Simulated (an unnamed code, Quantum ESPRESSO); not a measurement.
# Li2O (Fm-3m): modes at Γ and the response to a field, part 3 of 4

Which modes does Li2O (Fm-3m) have at the zone centre?

Quantum ESPRESSO 7.5; DFT LDA, scalar-relativistic, plane waves, GBRV ultrasoft pseudopotentials.

So far, mean static dielectric tensor (ions relaxed, fixed cell): step 7 (modes with the sum rule) 6.86. The relaxed cell has a = 4.497 Å (conventional setting).

### Step 9. Sum rules set otherwise: a sum rule for molecules or wires on a crystal

This rule also removes rotations, which suits wires and not a crystal; it is tried to see the harm.

Input file dynmat.in:

```
&INPUT
  fildyn = 'g.dyn'
  asr    = 'one-dim'
  fileig = 'dynmat.eig'
  lperm  = .true.
/
```

Run with:

```
dynmat.x -in dynmat.in > dynmat.out
```

The log of the run:

```text
[banner, memory and clock lines left out]
Program DYNMAT v.7.5

     Reading Dynamical Matrix from file g.dyn
     ...Force constants read
     ...epsilon and Z* read
asr rotation axis in 1D system=    3
     Acoustic Sum Rule: || Z*(ASR) - Z*(orig)|| =    1.281081E-02
     Acoustic Sum Rule: ||dyn(ASR) - dyn(orig)||=    4.648190E-04
     A direction for q was not specified:TO-LO splitting will be absent

     Polarizability (A^3 units)
     multiply by 0.610936 for Clausius-Mossotti correction
         3.457131   -0.000000   -0.000000
         0.000000    3.457131   -0.000000
         0.000000   -0.000000    3.457131

     IR activities are in (D/A)^2/amu units

# mode   [cm-1]    [THz]      IR
    1     -0.00   -0.0000    0.0000
    2     -0.00   -0.0000    0.0000
    3      0.00    0.0000    0.0000
    4    481.59   14.4376    9.7666
    5    481.59   14.4377    9.7666
    6    481.59   14.4377    9.7666
    7    562.71   16.8697    0.0000
    8    562.72   16.8698    0.0000
    9    562.72   16.8698    0.0000

Electronic dielectric permittivity tensor (relative, adimensional)
         2.910497   -0.000000   -0.000000
         0.000000    2.910497   -0.000000
         0.000000   -0.000000    2.910498

 ... with zone-center polar mode contributions
         6.860207    0.000000    0.000000
         0.000000    6.860207   -0.000000
         0.000000   -0.000000    6.860254

[end of the log left out, with the tail of the file of modes that dynmat.x writes under the same name]
```

The program raised no error, yet the settings are not those of a careful run.

The fault: a sum rule for molecules or wires on a crystal; here no optical mode moves by more than 0.4 cm⁻¹.

Zone-centre frequencies as printed; negative means imaginary. Modes:

| mode | frequency (cm⁻¹) |
| --- | --- |
| 1 | 0 |
| 2 | 0 |
| 3 | 0 |
| 4 | 481.6 |
| 5 | 481.6 |
| 6 | 481.6 |
| 7 | 562.7 |
| 8 | 562.7 |
| 9 | 562.7 |

### Step 10. Modes along a direction of q (1 0 0)

A longitudinal polar mode sets up a macroscopic field that stiffens it; the term hangs on the direction from which q goes to zero.

Input file dynmat.in:

```
&INPUT
  fildyn = 'g.dyn'
  asr    = 'simple'
  fileig = 'dynmat.eig'
  q(1)   = 1.0
  q(2)   = 0.0
  q(3)   = 0.0
/
```

Run with:

```
dynmat.x -in dynmat.in > dynmat.out
```

The log of the run:

```text
[banner, memory and clock lines left out]
Program DYNMAT v.7.5

     Reading Dynamical Matrix from file g.dyn
     ...Force constants read
     ...epsilon and Z* read

     Polarizability (A^3 units)
     multiply by 0.610936 for Clausius-Mossotti correction
         3.457131   -0.000000   -0.000000
         0.000000    3.457131   -0.000000
         0.000000   -0.000000    3.457131

     IR activities are in (D/A)^2/amu units

# mode   [cm-1]    [THz]      IR
    1     -0.00   -0.0000    0.0000
    2     -0.00   -0.0000    0.0000
    3      0.00    0.0000    0.0000
    4    481.63   14.4390    9.7666
    5    481.63   14.4390    9.7666
    6    562.34   16.8587    0.0000
    7    562.34   16.8587    0.0000
    8    562.35   16.8590    0.0000
    9    739.40   22.1666    9.7666

[end of the log left out, with the tail of the file of modes that dynmat.x writes under the same name]
```

This step gave:

```yaml
highest_mode_moved_by_the_lo_to_term: 739.4 cm⁻¹
```

Zone-centre frequencies as printed; negative means imaginary. Modes:

| mode | frequency (cm⁻¹) |
| --- | --- |
| 1 | 0 |
| 2 | 0 |
| 3 | 0 |
| 4 | 481.6 |
| 5 | 481.6 |
| 6 | 562.3 |
| 7 | 562.3 |
| 8 | 562.4 |
| 9 | 739.4 |

The field moves one mode, from 482 to 739 cm⁻¹; the others stay.

### Step 11. The LO-TO splitting (0 0 1)

Input file dynmat.in:

```
&INPUT
  fildyn = 'g.dyn'
  asr    = 'simple'
  fileig = 'dynmat.eig'
  q(1)   = 0.0
  q(2)   = 0.0
  q(3)   = 1.0
/
```

Run with:

```
dynmat.x -in dynmat.in > dynmat.out
```

The log of the run:

```text
[banner, memory and clock lines left out]
Program DYNMAT v.7.5

     Reading Dynamical Matrix from file g.dyn
     ...Force constants read
     ...epsilon and Z* read

     Polarizability (A^3 units)
     multiply by 0.610936 for Clausius-Mossotti correction
         3.457131   -0.000000   -0.000000
         0.000000    3.457131   -0.000000
         0.000000   -0.000000    3.457131

     IR activities are in (D/A)^2/amu units

# mode   [cm-1]    [THz]      IR
    1     -0.00   -0.0000    0.0000
    2     -0.00   -0.0000    0.0000
    3      0.00    0.0000    0.0000
    4    481.63   14.4390    9.7666
    5    481.63   14.4390    9.7666
    6    562.34   16.8587    0.0000
    7    562.34   16.8587    0.0000
    8    562.35   16.8590    0.0000
    9    739.40   22.1666    9.7666

[end of the log left out, with the tail of the file of modes that dynmat.x writes under the same name]
```

Zone-centre frequencies as printed; negative means imaginary. Modes:

| mode | frequency (cm⁻¹) |
| --- | --- |
| 1 | 0 |
| 2 | 0 |
| 3 | 0 |
| 4 | 481.6 |
| 5 | 481.6 |
| 6 | 562.3 |
| 7 | 562.3 |
| 8 | 562.4 |
| 9 | 739.4 |

The field moves one mode, from 482 to 739 cm⁻¹; the others stay.

### Step 12. The LO-TO splitting (1 1 1)

Input file dynmat.in:

```
&INPUT
  fildyn = 'g.dyn'
  asr    = 'simple'
  fileig = 'dynmat.eig'
  q(1)   = 1.0
  q(2)   = 1.0
  q(3)   = 1.0
/
```

Run with:

```
dynmat.x -in dynmat.in > dynmat.out
```

The log of the run:

```text
[banners, grids, parts of the stress and lines that vanish by symmetry left out]
[banner, memory and clock lines left out]
Program DYNMAT v.7.5

     Reading Dynamical Matrix from file g.dyn
     ...Force constants read
     ...epsilon and Z* read

     Polarizability (A^3 units)
     multiply by 0.610936 for Clausius-Mossotti correction
         3.457131   -0.000000   -0.000000
         0.000000    3.457131   -0.000000
         0.000000   -0.000000    3.457131

     IR activities are in (D/A)^2/amu units

# mode   [cm-1]    [THz]      IR
    1     -0.00   -0.0000    0.0000
    2     -0.00   -0.0000    0.0000
[...]
8    562.35   16.8590    0.0000
    9    739.40   22.1666    9.7666

[end of the log left out, with the tail of the file of modes that dynmat.x writes under the same name]
```

Zone-centre frequencies as printed; negative means imaginary. Modes:

| mode | frequency (cm⁻¹) |
| --- | --- |
| 1 | 0 |
| 2 | 0 |
| 3 | 0 |
| 4 | 481.6 |
| 5 | 481.6 |
| 6 | 562.3 |
| 7 | 562.3 |
| 8 | 562.4 |
| 9 | 739.4 |

The field moves one mode, from 482 to 739 cm⁻¹; the others stay.

### Step 13. Cross-check with the unnamed code

The same cell goes through another code, with its own cutoff. The potentials differ. Its k mesh is centred on Γ.

This step: DFT LDA, scalar-relativistic, plane waves, PseudoDojo norm-conserving pseudopotentials (unnamed code).

Input file input.yaml:

```yaml
crystal:
  lattice:
    - [1.5900156392, 0.9179959577, 2.596484666]
    - [-1.5900156392, 0.9179959577, 2.596484666]
    - [0.0, -1.8359919143, 2.5964846664]
  atoms:
    - { symbol: Li, position: [0.25, 0.25, 0.25] }
    - { symbol: Li, position: [0.75, 0.75, 0.75] }
    - { symbol: O, position: [0.0, 0.0, 0.0] }
kpoints:
  mp_grid: { grid: [12, 12, 12] }
hamiltonian:
  xc: lda
  pseudopotentials: { kind: nc, accuracy: standard }
scf:
  occupations: { method: fixed }
output:
  eigenvalues: true
phonons:
  method: dfpt
  dielectric: true
  rigid_motions: translations
```

Run with:

```
dft run input.yaml --threads 8 --pin off --max-ram 16384MiB --backend cpu --events-out ev --progress --plain --runs-dir out
```

The log of the run:

```text
Engine: dft, aarch64-unknown-linux-gnu
Pseudopotentials: kind: nc
Pseudopotential: Li, nc, valence charge 3, recommended cutoff 1006.821291 eV (normal), Li.nc.paw (PseudoDojo's, or run here from an input of PseudoDojo's; its table is named by hamiltonian.pseudopotentials.accuracy)
Pseudopotential: O, nc, valence charge 6, recommended cutoff 1142.878222 eV (normal), O.nc.paw (PseudoDojo's, or run here from an input of PseudoDojo's; its table is named by hamiltonian.pseudopotentials.accuracy)
Functional definition: SPW92
  exchange = slater_x
  correlation = pw_c
Crystal: 3 atoms, lattice volume = 22.739 Å³
Basis set: ecut = 1142.878222 eV, 1989 PW (Γ), exchange–correlation on 72×72×72 points (8 copies of the dense FFT grid, shifted against one another)
Bands: 10, of which v1, the nominal top of the filled ones, is band 6 counted from 1 (5 counted from 0)
Symmetry: 48 space group operations
k-points: 189 of 1728 (irreducible under 6 space group operations, time reversal used)
Non-local potential: Li, projectors of the file, l = 0: 2, l = 1: 2
Non-local potential: O, projectors of the file, l = 0: 2, l = 1: 2, l = 2: 1
Initial density: superposition of atomic densities (chi_scale 0.1, normalization cell, long waves kept (reshape's long-wave potential 0.00 eV rms))
Initial wavefunctions: pseudopotential atomic-orbital guess
Functional: x = slater, c = lda
SCF iter   1: F=—  HF=-840.379483 eV  |F-HF|=—  |Δ(HF+E_count)|=         —  Δρ=5.89e-2  dr2=4.74e-1  ethr=3.10e-3  ⟨swp⟩=4.0  Hψ=10583  notcnv=0  defer=17
preconditioner: auto → none  [insulator: Δε(μ)=5.341 eV  Ē_g=16.529 eV  n_scr=8 (ndim 8)  ℏωp=22.0 eV  f_vac=0.000  ε∞_Penn≈2.8]
SCF iter   2: F=—  HF=-840.236096 eV  |F-HF|=—  |Δ(HF+E_count)|=   1.43e-1  Δρ=2.96e-2  dr2=9.76e-2  ethr=3.10e-3  ⟨swp⟩=2.0  Hψ=3640  notcnv=0  defer=300
SCF iter   3: F=—  HF=-840.225117 eV  |F-HF|=—  |Δ(HF+E_count)|=   1.10e-2  Δρ=1.91e-2  dr2=7.28e-2  ethr=8.14e-4  ⟨swp⟩=2.0  Hψ=3044  notcnv=0  defer=360
SCF iter   4: F=—  HF=-840.206719 eV  |F-HF|=—  |Δ(HF+E_count)|=   1.84e-2  Δρ=2.32e-3  dr2=2.45e-4  ethr=6.07e-4  ⟨swp⟩=2.5  Hψ=2854  notcnv=0  defer=292
SCF iter   5: F=—  HF=-840.206673 eV  |F-HF|=—  |Δ(HF+E_count)|=   4.59e-5  Δρ=3.48e-4  dr2=3.02e-5  ethr=2.04e-6  ⟨swp⟩=2.5  Hψ=3094  notcnv=0  defer=370
SCF iter   6: F=—  HF=-840.206662 eV  |F-HF|=—  |Δ(HF+E_count)|=   1.12e-5  Δρ=6.41e-5  dr2=5.21e-7  ethr=2.52e-7  ⟨swp⟩=1.7  Hψ=2204  notcnv=0  defer=28
SCF iter   7: F=—  HF=-840.206668 eV  |F-HF|=—  |Δ(HF+E_count)|=   6.25e-6  Δρ=5.27e-6  dr2=4.09e-9  ethr=4.34e-9  ⟨swp⟩=2.3  Hψ=2308  notcnv=0
SCF iter   8: F=-840.206668 eV  HF=-840.206668 eV  |F-HF|=4.55e-13  |Δ(HF+E_count)|=  5.19e-10  Δρ=4.38e-7  dr2=8.63e-12  ethr=1.00e-12  ⟨swp⟩=5.8  Hψ=11021  notcnv=0
SCF 1 converged in 8 iterations: F = -840.206668 eV  dr2 = 8.63e-12
NSCF: frozen V_eff on 1 k-points
DFPT response loops at Γ: preconditioner auto → none (the input reference at scf.mixing.eps_inf says where Resta's filter doesn't serve); β = 0.50; Broyden in place of MSR1
SCF converged after 8 iterations
Free energy (F): -840.206668 eV
Harris-Foulkes:  -840.206668 eV  (|F-HF|=4.55e-13)
Internal energy: -840.206668 eV  (E = F + TS)
E sigma→0 (E₀):  -840.206668 eV
Fermi energy:    2.989379 eV
--- Per-component energies (eV) ---
  E_band       = -167.979136
  E_kinetic    = 588.162125
  E_local      = -581.272338  (includes V_loc(G=0)·N_el)
  E_nonlocal   = -318.912744
  E_hartree    = 194.711101
  E_xc         = -202.689527
  E_vxc        = -245.378422  (∫ρ·V_xc dr)
  E_ewald      = -520.205285
  E_smearing   = -0.000000  (= −TS)
  E_closure    = 0.000000  (closes the sum)
  Σ components = -840.206668   (vs F -840.206668, Δ=0.00e0)
--- Band table (eV; the first three rows and the last of 189) ---
  k-point 0: bands = ["-38.7434", "-38.2701", "-12.1831", "2.9894", "2.9894", "2.9894", "8.8713", "15.0649", "15.0649", "15.0649"]
  k-point 1: bands = ["-38.7338", "-38.2768", "-12.1705", "2.7335", "2.9512", "2.9512", "9.0513", "15.1154", "15.1803", "15.1803"]
  k-point 2: bands = ["-38.7062", "-38.2968", "-12.1349", "2.0954", "2.8506", "2.8506", "9.5311", "15.1877", "15.4375", "15.4375"]
  k-point 188: bands = ["-38.4867", "-38.4848", "-11.9684", "-0.0003", "2.4835", "2.4835", "12.6028", "13.5131", "15.2368", "15.2368"]
--- Phonons (Γ-DFPT): 2 representative perturbations + reference, on 189 of 1728 k-points (Σ response iterations 7) ---
  k mesh reduced under 6 symmetry operations, with k and −k counted as one. Each operation leaves every solved perturbation unchanged. A smaller set is not considered because the run solves the response to a homogeneous field
  ASR residual: 2.573e-4 → 0.000e0 eV/Å²; symmetrization residual: 4.499e-6 eV/Å²
  ASR residual per site (eV/Å²): 4.16e-5 4.16e-5 2.57e-4
  Γ frequencies (cm⁻¹): 0.00 0.00 0.00 477.41 477.41 477.41 560.25 560.25 560.25
  ε∞ (high-frequency dielectric tensor):
        2.898478     0.000000     0.000000
       -0.000000     2.898478    -0.000000
       -0.000000    -0.000000     2.898478
  ε⁰ (static dielectric tensor: ions relaxed, cell fixed):
        6.942656     0.000000    -0.000000
        0.000000     6.942656    -0.000000
       -0.000000    -0.000000     6.942656
  ε⁰ − ε∞ (ionic part):
        4.044178     0.000000    -0.000000
        0.000000     4.044178    -0.000000
       -0.000000    -0.000000     4.044178
  softest optical mode at Γ: 477.41 cm⁻¹; the repairs (sum rule, projections) moved no ω² at Γ by more than (2.44 cm⁻¹)²
  Born effective charges Z* (e; rows j = field, columns β = displacement):
    site 0:
         0.88964    0.00000   -0.00000
         0.00000    0.88964   -0.00000
         0.00000   -0.00000    0.88964
    site 1:
         0.88964   -0.00000   -0.00000
         0.00000    0.88964   -0.00000
         0.00000   -0.00000    0.88964
    site 2:
        -1.77929    0.00000    0.00000
        -0.00000   -1.77929    0.00000
        -0.00000    0.00000   -1.77929
  Z* charge neutrality: 3.026e-5 e pre-enforcement
  k-mesh period / interband length: 38.2 Å / 1.08 Å = 35.30 at k = (0.0000, -0.5000, -0.5000), direct gap 6.541 eV — 14 or more, which is no proof of convergence
  optical modes at Γ without the LO–TO term, one row a degenerate level:
      ω (cm⁻¹)  modes    IR ((D/Å)²/amu)
        477.41      3            29.4821
        560.25      3             0.0000
  optical modes at Γ + LO–TO along q̂ = [1.0000, 0.0000, 0.0000]:
      ω (cm⁻¹)  modes    IR ((D/Å)²/amu)
        477.41      2            19.6547
        560.25      3             0.0000
        738.88      1             9.8274
  optical modes at Γ + LO–TO along q̂ = [0.0000, 1.0000, 0.0000]:
      ω (cm⁻¹)  modes    IR ((D/Å)²/amu)
        477.41      2            19.6547
        560.25      3             0.0000
        738.88      1             9.8274
  optical modes at Γ + LO–TO along q̂ = [0.0000, 0.0000, 1.0000]:
      ω (cm⁻¹)  modes    IR ((D/Å)²/amu)
        477.41      2            19.6547
        560.25      3             0.0000
        738.88      1             9.8274
```

It took 7.5 s on 8 threads; peak memory 0.8 GiB.

Read from the output:

* gap on the k-mesh: 4.977 eV
* sum-rule residual before enforcement: 2.57e-4 eV/Å²
* miss of the charge sum rule: 3.03e-5 e
* highest optical zone-centre mode (no LO-TO term): 560.2 cm⁻¹
* lowest optical zone-centre mode: 477.4 cm⁻¹
* mean high-frequency dielectric constant: 2.898
* largest Born charge in size (third of the trace): 1.779 e
* mean static dielectric constant: 6.943
* highest mode moved by the LO-TO term: 738.9 cm⁻¹

Transverse modes. Infrared lines, with heights relative to the strongest:

| position (cm⁻¹) | label | IR intensity ((D/Å)²/amu), degenerate modes summed, relative |
| --- | --- | --- |
| 477 | T1u | 100 |
| 560 | T2g | 0.0 |

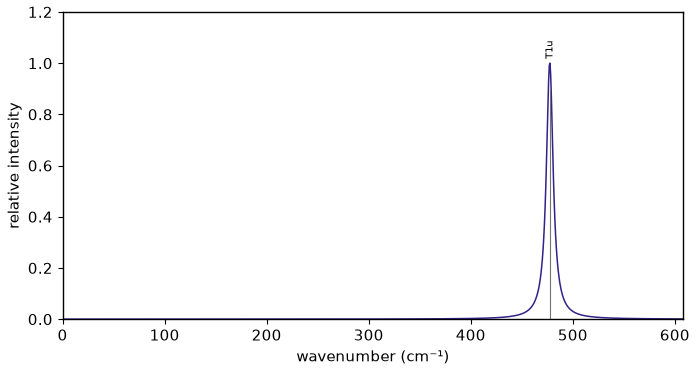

The infrared spectrum, broadened with Lorentzians of width 8 cm⁻¹; bars mark the lines.

### Step 14. The two compared: QE GBRV and the unnamed code, PseudoDojo

Worked out from the results:

| Quantity | Value |
| --- | --- |
| root-mean-square difference | 3.33 cm⁻¹ |
| largest difference | 4.22 cm⁻¹ |

Frequencies side by side, by row:

| q (reciprocal lattice) | mode | QE GBRV (cm⁻¹) | unnamed code, PseudoDojo (cm⁻¹) |
| --- | --- | --- | --- |
| 0 0 0 | 1 | 0 | 0 |
| 0 0 0 | 2 | 0 | 0 |
| 0 0 0 | 3 | 0 | 0 |
| 0 0 0 | 4 | 481.6 | 477.4 |
| 0 0 0 | 5 | 481.6 | 477.4 |
| 0 0 0 | 6 | 481.6 | 477.4 |
| 0 0 0 | 7 | 562.3 | 560.2 |
| 0 0 0 | 8 | 562.3 | 560.2 |
| 0 0 0 | 9 | 562.4 | 560.2 |

The two runs side by side. Further quantities:

| quantity | QE GBRV | unnamed code, PseudoDojo |
| --- | --- | --- |
| mean ε∞ | 2.911 | 2.898 |
| largest Born charge in size (e; the first before, the second after the charge sum rule) | 1.778 | 1.779 |
| summed IR intensity ((D/Å)²/amu) | 29.3 | 29.48 |

At the zone centre the largest difference (acoustic modes at Γ apart) is 0.8 % of the highest mode.

(Continued in part 4 of 4.)

[Host names and launcher messages were left out of these logs when they were recorded.]

[Logs are printed without paths, hosts, clocks, repeated set-up lines and the standing remarks that a program may print on its own settings, such as how far it seeks lower states.]

[Hosts, paths, dates, database ids (printed as entryN), source tags and the programs' standing remarks are cut or masked in the printed files.]
